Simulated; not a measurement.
# CH5 (doublet): one geometry, many settings at distance C1–H5 along a hydrogen transfer = 1.209 Å

Aim: run CH5 (doublet) at one geometry under a spread of methods and options, and see what each costs and gives.

Program: an electronic-structure code, Gaussian basis. Level of theory: the settings change from run to run. These are calculated values, not measurements.

7 further runs of the same task are left out: 7 that didn't finish.

## 1. The system

The geometry derives from fragments relaxed apart (PBE0/def2-TZVP) and kept rigid, so it is no stationary point. A hydrogen atom is moved between rigid fragments.

6 atoms, charge 0, spin multiplicity 2.

Atoms are counted from 1 here; the program's logs count them from 0.

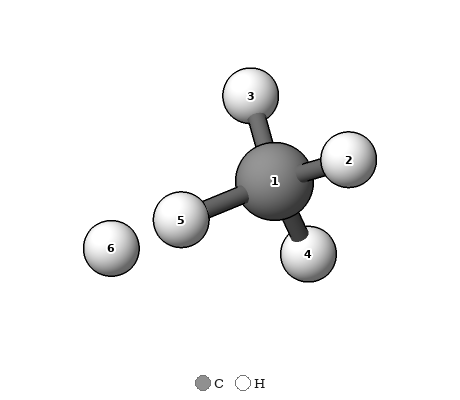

The geometry (carbon grey, hydrogen white); atoms are numbered from 1 in the order of the file.

## 2. CASSCF(5,5)/cc-pVDZ

File in.yaml:

```yaml
crystal:
  periodic: [false, false, false]
  atoms:
    - {symbol: C, position_ang: [-0.132027, 0.000000, 0.000000]}
    - {symbol: H, position_ang: [-0.495233, 1.027301, 0.000000]}
    - {symbol: H, position_ang: [-0.495233, -0.513650, 0.889668]}
    - {symbol: H, position_ang: [-0.495233, -0.513650, -0.889669]}
    - {symbol: H, position_ang: [1.076973, 0.000000, 0.000000]}
    - {symbol: H, position_ang: [1.981973, 0.000000, 0.000000]}
basis:
  gaussian: {orbitals: cc-pVDZ}
magnetization: {spin_polarized: false, initial_magnetization: 1}
correlation: {active_space: {window: {electrons: 5, orbitals: 5}, states: [{multiplicity: 2, weights: [1, 1]}], root: 1}}
output: {forces: true}
```

Started as:

```console
> dft run in.yaml --threads 1 --pin off --events-out ev --progress --plain --max-ram 2393MiB
```

What it wrote:

```text
Functional definition: HF
  name "HF"
  cite "Fock, Z. Phys. 61, 126 (1930) doi:10.1007/BF01340294"
  parent pbe
  exchange = exact_x
  correlation = 0
711 factors; integrals over basis functions are off by at most 2.3e-7 eV
mean field evaluation 1: about -1105.1308 eV, gradient 1.6e1 eV
mean field evaluation 2: about -1105.1306 eV, gradient 1.6e1 eV
mean field evaluation 4: about -1106.0631 eV, gradient 2.1e0 eV
mean field evaluation 8: about -1106.0995 eV, gradient 3.5e-3 eV
mean field -1106.09953434 eV, -40.6484081458 hartree, gradient 1.8e-6 eV, S^2 0.750000; 0 other end points of the search recorded, 0 dependent functions left out
reference -1106.09953434 eV, -40.6484081458 hartree; 6, 5 occupied and 33, 34 virtual orbitals, 711 factors
state -1107.08847486 eV, -40.6847510396 hartree
state -1098.91009215 eV, -40.3842010185 hartree
the calculation of the forces begins
Total energy: -1098.91009215 eV, -40.3842010185 hartree
Atom 0 at    -0.132027     0.000000     0.000000 Å, force   -11.730012    -1.113098    -0.000000 eV/Å
Atom 1 at    -0.495233     1.027301     0.000000 Å, force     0.662067     1.254992    -0.000000 eV/Å
Atom 2 at    -0.495233    -0.513650     0.889668 Å, force     0.685896    -0.192141     0.295269 eV/Å
Atom 3 at    -0.495233    -0.513650    -0.889669 Å, force     0.685896    -0.192141    -0.295269 eV/Å
Atom 4 at     1.076973     0.000000     0.000000 Å, force     2.007552     0.243803    -0.000000 eV/Å
Atom 5 at     1.981973     0.000000     0.000000 Å, force     7.688601    -0.001415    -0.000000 eV/Å
Dipole moment:    -0.540845     0.001749     0.000000 e Å
```

It took 0.96 s on 1 thread of Intel Xeon 6975P-C, shared host.

From the report: 100 determinants; active occupations (of the averaged states) 1.98, 1.56, 1.34, 0.10, 0.02.

## 3. MP2 on ROHF/cc-pVDZ

in.yaml, as its differences from that of step 2:

```diff
@@ -12,3 +12,3 @@
 magnetization: {spin_polarized: false, initial_magnetization: 1}
-correlation: {active_space: {window: {electrons: 5, orbitals: 5}, states: [{multiplicity: 2, weights: [1, 1]}], root: 1}}
+correlation: {method: mp2, electrons: all}
 output: {forces: true}
```

The command is unchanged.

What it wrote:

```text
Functional definition: HF
  name "HF"
  cite "Fock, Z. Phys. 61, 126 (1930) doi:10.1007/BF01340294"
  parent pbe
  exchange = exact_x
  correlation = 0
345 factors; integrals over basis functions are off by at most 1.4e-3 eV
mean field evaluation 1: about -1105.1308 eV, gradient 1.6e1 eV
mean field evaluation 2: about -1105.1306 eV, gradient 1.6e1 eV
mean field evaluation 4: about -1106.0630 eV, gradient 2.1e0 eV
mean field evaluation 8: about -1106.0995 eV, gradient 3.5e-3 eV
mean field -1106.09952272 eV, -40.6484077186 hartree, gradient 1.8e-6 eV, S^2 0.750000; 0 other end points of the search recorded, 0 dependent functions left out
mean field evaluation 16: about -1106.2732 eV, gradient 1.8e0 eV
reference -1106.09952272 eV, -40.6484077186 hartree; 6, 5 occupied and 33, 34 virtual orbitals, 345 factors
second order -4.83704659 eV of doubles, -0.11145333 eV of singles
the calculation of the forces begins
Total energy: -1111.04802263 eV, -40.8302617364 hartree
Atom 0 at    -0.132027     0.000000     0.000000 Å, force    -1.189168     0.000017    -0.000000 eV/Å
Atom 1 at    -0.495233     1.027301     0.000000 Å, force     0.157410     0.416979    -0.000000 eV/Å
Atom 2 at    -0.495233    -0.513650     0.889668 Å, force     0.157404    -0.208498     0.361127 eV/Å
Atom 3 at    -0.495233    -0.513650    -0.889669 Å, force     0.157404    -0.208498    -0.361127 eV/Å
Atom 4 at     1.076973     0.000000     0.000000 Å, force    -1.351919    -0.000000     0.000000 eV/Å
Atom 5 at     1.981973     0.000000     0.000000 Å, force     2.068870    -0.000000    -0.000000 eV/Å
Dipole moment:    -0.150825    -0.000000     0.000000 e Å
```

Run time: 0.3 s. Hardware: 1 thread of Intel Xeon 6975P-C, shared host.

## 4. BCCD on UHF/cc-pVDZ

in.yaml, as its differences from that of step 3:

```diff
@@ -11,4 +11,6 @@
   gaussian: {orbitals: cc-pVDZ}
-magnetization: {spin_polarized: false, initial_magnetization: 1}
-correlation: {method: mp2, electrons: all}
+magnetization: {spin_polarized: true, initial_magnetization: 1}
+hamiltonian: {pseudopotentials: {relativity: scalar}}
+correlation: {method: bccd, electrons: outside_noble_gas}
+scf: {lower_state_search: off}
 output: {forces: true}
```

Same command.

What it wrote:

```text
Functional definition: HF
  name "HF"
  cite "Fock, Z. Phys. 61, 126 (1930) doi:10.1007/BF01340294"
  parent pbe
  exchange = exact_x
  correlation = 0
these checks for a lower state are left out or cut short: starts, cluster_reference, orbital_swaps, neighbouring_geometries, increment
345 factors; integrals over basis functions are off by at most 1.4e-3 eV
mean field evaluation 1: about -1105.5097 eV, gradient 1.3e1 eV
mean field evaluation 2: about -1105.5095 eV, gradient 1.3e1 eV
mean field evaluation 4: about -1106.6560 eV, gradient 1.8e0 eV
mean field evaluation 8: about -1106.6966 eV, gradient 2.1e-3 eV
mean field -1106.69656293 eV, -40.6703485418 hartree, gradient 1.9e-6 eV, S^2 0.772764; 0 other end points of the search recorded, 0 dependent functions left out
1 core orbitals not correlated: weight in the atoms' cores, before any rotation towards them, 1.000 or more for the frozen orbitals, at most 0.000 for the correlated occupied ones
reference -1106.69656293 eV, -40.6703485418 hartree; 5, 4 occupied and 33, 34 virtual orbitals, 345 factors
second order -4.61605654 eV of doubles, -0.00000000 eV of singles
cycle   1  -5.16251080 eV  change   -5.5e-1 eV  update   4.9e-2
cycle   2  -5.34711535 eV  change   -1.8e-1 eV  update   1.8e-2
cycle   3  -5.36580435 eV  change   -1.9e-2 eV  update   6.4e-3
cycle   4  -5.36500038 eV  change    8.0e-4 eV  update   2.4e-3
cycle   5  -5.36459634 eV  change    4.0e-4 eV  update   6.6e-4
cycle   6  -5.36466695 eV  change   -7.1e-5 eV  update   2.1e-4
cycle   7  -5.36470849 eV  change   -4.2e-5 eV  update   7.4e-5
cycle   8  -5.36472030 eV  change   -1.2e-5 eV  update   2.6e-5
cycle   9  -5.36472291 eV  change   -2.6e-6 eV  update   8.0e-6
cycle  10  -5.36472558 eV  change   -2.7e-6 eV  update   2.9e-6
the calculation of the forces begins
Total energy: -1112.06128851 eV, -40.8674985704 hartree
Relativity: scalar
Atom 0 at    -0.132027     0.000000     0.000000 Å, force    -1.227683     0.000017    -0.000000 eV/Å
Atom 1 at    -0.495233     1.027301     0.000000 Å, force     0.119797     0.529339    -0.000000 eV/Å
Atom 2 at    -0.495233    -0.513650     0.889668 Å, force     0.119791    -0.264678     0.458433 eV/Å
Atom 3 at    -0.495233    -0.513650    -0.889669 Å, force     0.119791    -0.264678    -0.458433 eV/Å
Atom 4 at     1.076973     0.000000     0.000000 Å, force    -1.279728    -0.000000    -0.000000 eV/Å
Atom 5 at     1.981973     0.000000     0.000000 Å, force     2.148031    -0.000000     0.000000 eV/Å
Dipole moment:    -0.154517    -0.000000     0.000000 e Å
Checks for a lower state left out: starts, cluster_reference, orbital_swaps, neighbouring_geometries, increment
```

Run time: 2 s. Hardware: 1 thread of Intel Xeon 6975P-C, shared host.

From the report: ⟨S²⟩ of the determinant 0.773 (pure doublet: 0.75); correlation -5.3647 eV; largest double amplitude 0.04.

## 5. All runs side by side

```csv
level,correlated,functions,energy (eV),time
"CASSCF(5,5)/cc-pVDZ (excited root 1 of an average)",,39,-1098.9101,0.96 s
MP2 on ROHF/cc-pVDZ,all,39,-1111.0480,0.3 s
BCCD on UHF/cc-pVDZ (relativity set),outside noble gas,39,-1112.0613,2 s
```

## 6. Outcome

| quantity | value |
| --- | --- |
| runs | 3 |
| quickest | MP2 on ROHF/cc-pVDZ, 0.3 s |
| slowest | BCCD on UHF/cc-pVDZ (relativity set), 2 s |

Total energies in different bases, with other cores or another treatment of relativity can't be set against each other. BCCD on UHF/cc-pVDZ (relativity set) took 7 times as long as MP2 on ROHF/cc-pVDZ; the jobs differ in more than the method.
